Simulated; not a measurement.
# SiHO2 (doublet): relaxing a cheap start

Where does this start of SiHO2 (doublet) end when it is relaxed?

The runs use an electronic-structure code, Gaussian basis; UKS PBE0/def2-SVP.

### Step 1. Starting geometry

4 atoms, charge 0, spin multiplicity 2.

Atoms are counted from 1 here; the program's logs count them from 0.

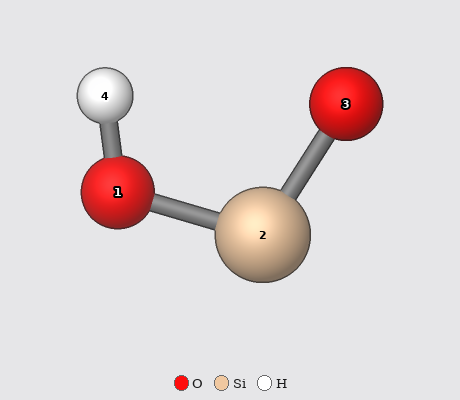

As it starts; oxygen red, silicon light orange, hydrogen white; atoms are numbered from 1 in the order of the file.

Geometry (Å):

```
O    -1.4782   -0.1569   -0.2592
Si   -0.2186   -0.7282    0.5280
O     1.0576    0.1954    0.0764
H    -1.2631    0.6613   -0.8461
```

The start is a generated structure. Sticks and bond lists go by distance. 

### Step 2. Relaxation

The input, in.yaml:

```yaml
crystal:
  periodic: [false, false, false]
  atoms:
    - {symbol: O, position_ang: [-1.478200, -0.156900, -0.259200]}
    - {symbol: Si, position_ang: [-0.218600, -0.728200, 0.528000]}
    - {symbol: O, position_ang: [1.057600, 0.195400, 0.076400]}
    - {symbol: H, position_ang: [-1.263100, 0.661300, -0.846100]}
basis:
  gaussian: {orbitals: def2-SVP}
magnetization: {spin_polarized: true, initial_magnetization: 1}
hamiltonian: {xc: pbe0}
relax: {f_tol: 0.01, max_steps: 150}
```

Run with:

```bash
$ dft run in.yaml --threads 1 --pin off --events-out ev --progress --plain --max-ram 15360MiB --backend cuda --devices 0, --max-vram 18GiB
```

The program printed:

```text
Functional definition: PBE0
  name "PBE0"
  cite "Adamo & Barone, J. Chem. Phys. 110, 6158 (1999) doi:10.1063/1.478522"
  cite "Perdew, Burke & Ernzerhof, Phys. Rev. Lett. 77, 3865 (1996) doi:10.1103/PhysRevLett.77.3865"
  parent pbe
  parameter a = 0.25
  parameter kappa = 0.804
  parameter beta = 0.06672455060314922
  exchange = (1 - a)*pbe_x(kappa = kappa, mu = beta*pi^2/3) + a*exact_x
  correlation = pbe_c(beta = beta)
507 factors; integrals over basis functions are off by at most 4.1e-4 eV
mean field evaluation 1: about -11963.0458 eV, gradient 5.1e1 eV
mean field evaluation 2: about -11870.2887 eV, gradient 1.3e2 eV
mean field evaluation 4: about -11973.0044 eV, gradient 1.3e1 eV
mean field evaluation 8: about -11973.7186 eV, gradient 5.0e-1 eV
mean field evaluation 16: about -11973.7246 eV, gradient 5.9e-4 eV
mean field evaluation 32: about -11973.6956 eV, gradient 2.1e0 eV
mean field -11973.72462947 eV, -440.0262640510 hartree, gradient 2.5e-5 eV, S^2 0.765066; 4 other end points of the search recorded, 0 dependent functions left out
the calculation of the forces begins
reference -11973.72464799 eV, -440.0262647317 hartree; 16, 15 occupied and 35, 36 virtual orbitals, 507 factors
relax step   1: F+E_penalty+E_count = -11973.72462947 eV  Δ(F+E_penalty+E_count) = +0.000e0 eV  max|allowed force component| = 3.542e0 eV/Å  Δτ_max = 0.0000 Å  (76 SCF iters, accepted)
these checks for a lower state are left out or cut short: starts, cluster_reference, orbital_swaps, neighbouring_geometries, increment
507 factors; integrals over basis functions are off by at most 3.9e-4 eV
mean field -11973.99647446 eV, -440.0362541700 hartree, gradient 2.8e-5 eV, S^2 0.762084; 0 other end points of the search recorded, 0 dependent functions left out
the calculation of the forces begins
reference -11973.99649269 eV, -440.0362548401 hartree; 16, 15 occupied and 35, 36 virtual orbitals, 507 factors
relax step   2: F+E_penalty+E_count = -11973.99647446 eV  Δ(F+E_penalty+E_count) = -2.718e-1 eV  max|allowed force component| = 2.525e0 eV/Å  Δτ_max = 0.0750 Å  (37 SCF iters, accepted)
these checks for a lower state are left out or cut short: starts, cluster_reference, orbital_swaps, neighbouring_geometries, increment
507 factors; integrals over basis functions are off by at most 2.8e-4 eV
mean field -11974.19129324 eV, -440.0434136280 hartree, gradient 1.5e-5 eV, S^2 0.755993; 0 other end points of the search recorded, 0 dependent functions left out
the calculation of the forces begins
reference -11974.19131193 eV, -440.0434143150 hartree; 16, 15 occupied and 35, 36 virtual orbitals, 507 factors
relax step   3: F+E_penalty+E_count = -11974.19129324 eV  Δ(F+E_penalty+E_count) = -1.948e-1 eV  max|allowed force component| = 1.205e0 eV/Å  Δτ_max = 0.1275 Å  (39 SCF iters, accepted)
these checks for a lower state are left out or cut short: starts, cluster_reference, orbital_swaps, neighbouring_geometries, increment
507 factors; integrals over basis functions are off by at most 2.8e-4 eV
mean field -11974.22323218 eV, -440.0445873627 hartree, gradient 2.3e-5 eV, S^2 0.755485; 0 other end points of the search recorded, 0 dependent functions left out
the calculation of the forces begins
reference -11974.22325146 eV, -440.0445880712 hartree; 16, 15 occupied and 35, 36 virtual orbitals, 507 factors
relax step   4: F+E_penalty+E_count = -11974.22323218 eV  Δ(F+E_penalty+E_count) = -3.194e-2 eV  max|allowed force component| = 3.444e-1 eV/Å  Δτ_max = 0.0880 Å  (34 SCF iters, accepted)
these checks for a lower state are left out or cut short: starts, cluster_reference, orbital_swaps, neighbouring_geometries, increment
507 factors; integrals over basis functions are off by at most 2.7e-4 eV
mean field evaluation 64: about -11974.2278 eV, gradient 2.5e-5 eV
mean field -11974.22778242 eV, -440.0447545808 hartree, gradient 2.5e-5 eV, S^2 0.755587; 0 other end points of the search recorded, 0 dependent functions left out
the calculation of the forces begins
reference -11974.22780160 eV, -440.0447552856 hartree; 16, 15 occupied and 35, 36 virtual orbitals, 507 factors
relax step   5: F+E_penalty+E_count = -11974.22778242 eV  Δ(F+E_penalty+E_count) = -4.550e-3 eV  max|allowed force component| = 1.424e-1 eV/Å  Δτ_max = 0.0179 Å  (30 SCF iters, accepted)
these checks for a lower state are left out or cut short: starts, cluster_reference, orbital_swaps, neighbouring_geometries, increment
507 factors; integrals over basis functions are off by at most 2.6e-4 eV
mean field -11974.22848377 eV, -440.0447803551 hartree, gradient 1.8e-5 eV, S^2 0.755556; 0 other end points of the search recorded, 0 dependent functions left out
the calculation of the forces begins
reference -11974.22850298 eV, -440.0447810610 hartree; 16, 15 occupied and 35, 36 virtual orbitals, 507 factors
relax step   6: F+E_penalty+E_count = -11974.22848377 eV  Δ(F+E_penalty+E_count) = -7.014e-4 eV  max|allowed force component| = 5.699e-2 eV/Å  Δτ_max = 0.0089 Å  (30 SCF iters, accepted)
these checks for a lower state are left out or cut short: starts, cluster_reference, orbital_swaps, neighbouring_geometries, increment
507 factors; integrals over basis functions are off by at most 2.6e-4 eV
mean field -11974.22880231 eV, -440.0447920609 hartree, gradient 2.0e-5 eV, S^2 0.755544; 0 other end points of the search recorded, 0 dependent functions left out
the calculation of the forces begins
reference -11974.22882154 eV, -440.0447927677 hartree; 16, 15 occupied and 35, 36 virtual orbitals, 507 factors
relax step   7: F+E_penalty+E_count = -11974.22880231 eV  Δ(F+E_penalty+E_count) = -3.185e-4 eV  max|allowed force component| = 5.080e-3 eV/Å  Δτ_max = 0.0118 Å  (29 SCF iters, accepted)
507 factors; integrals over basis functions are off by at most 2.6e-4 eV
mean field -11974.22880231 eV, -440.0447920609 hartree, gradient 2.0e-5 eV, S^2 0.755544; 1 other end points of the search recorded, 0 dependent functions left out
the calculation of the forces begins
reference -11974.22882154 eV, -440.0447927677 hartree; 16, 15 occupied and 35, 36 virtual orbitals, 507 factors
Total energy: -11974.22882154 eV, -440.0447927677 hartree
Atom 0 at    -1.539457    -0.130154    -0.283058 Å, force    -0.003498     0.000814    -0.000680 eV/Å
Atom 1 at    -0.126961    -0.591630     0.430785 Å, force     0.005080    -0.001518     0.001780 eV/Å
Atom 2 at     1.254482     0.065426     0.233747 Å, force    -0.001161    -0.000285     0.000298 eV/Å
Atom 3 at    -1.490365     0.627958    -0.882374 Å, force    -0.000421     0.000988    -0.001398 eV/Å
Dipole moment:    -0.503776     0.002883    -0.123567 e Å
```

Run time: 8 s. Hardware: 1 × NVIDIA H100 80GB HBM3 with 1 thread of AMD EPYC 7R13 (Zen 3), shared host; peak host memory 1.7 GiB.

Relaxation path:

| step | energy from step 1 (eV) | largest force component (eV/Å) |
| --- | --- | --- |
| 1 | 0.0000 | 3.5425 |
| 2 | -0.2718 | 2.5254 |
| 3 | -0.4667 | 1.2046 |
| 4 | -0.4986 | 0.3444 |
| 5 | -0.5032 | 0.1424 |
| 6 | -0.5039 | 0.0570 |
| 7 | -0.5042 | 0.0051 |

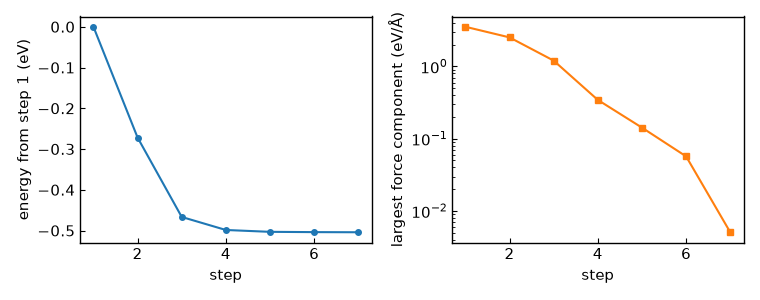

Energy and largest force along the relaxation.

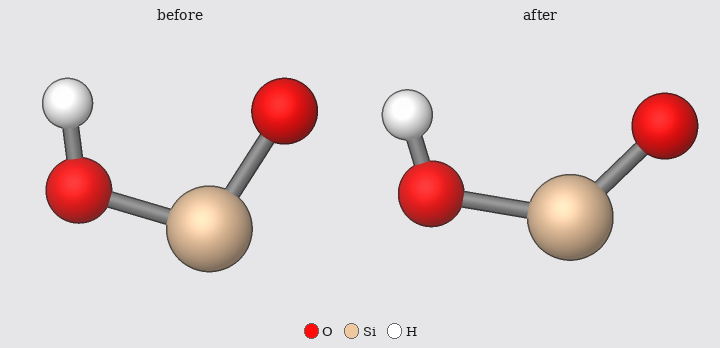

Before and after, at one scale.

Bonds that changed most:

| bond | before (Å) | after (Å) | change (Å) |
| --- | --- | --- | --- |
| Si2–O3 | 1.639 | 1.542 | -0.096 |
| O1–H4 | 1.030 | 0.968 | -0.062 |
| O1–Si2 | 1.591 | 1.649 | +0.057 |

Mulliken charges at the end point, from the report:

| atom | value (e) |
| --- | --- |
| O1 | -0.39 |
| Si2 | 0.61 |
| O3 | -0.43 |
| H4 | 0.22 |

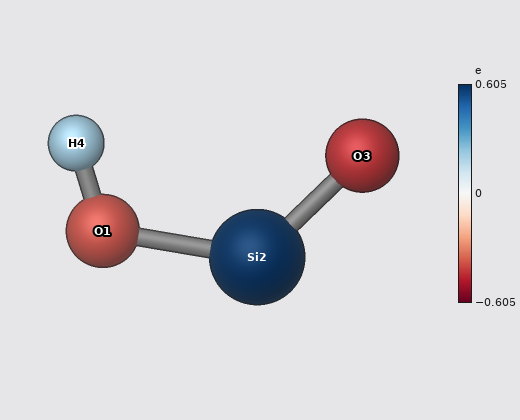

Mulliken charges at the end point, from the report, as colours on the atoms.

At the end: Bond lengths: O1–Si2 1.649 Å, O1–H4 0.968 Å, Si2–O3 1.542 Å. Angles: Si2–O1–H4 116.4°, O1–Si2–O3 126.4°.

### Step 3. What came out

| quantity | value |
| --- | --- |
| steps | 7 |
| energy gained | 0.504 eV |
| shift from the start (rms) | 0.210 Å |
| total energy | -11974.2288 eV |
| dipole moment | 2.49 D |
| ⟨S²⟩ | 0.756 |

In words: The bonds of the start are those of the end. Si2–O3 went from 1.639 to 1.542 Å. No vibrations were run, so this is a stationary point, not a proven minimum, and this spin need not be the ground state's.
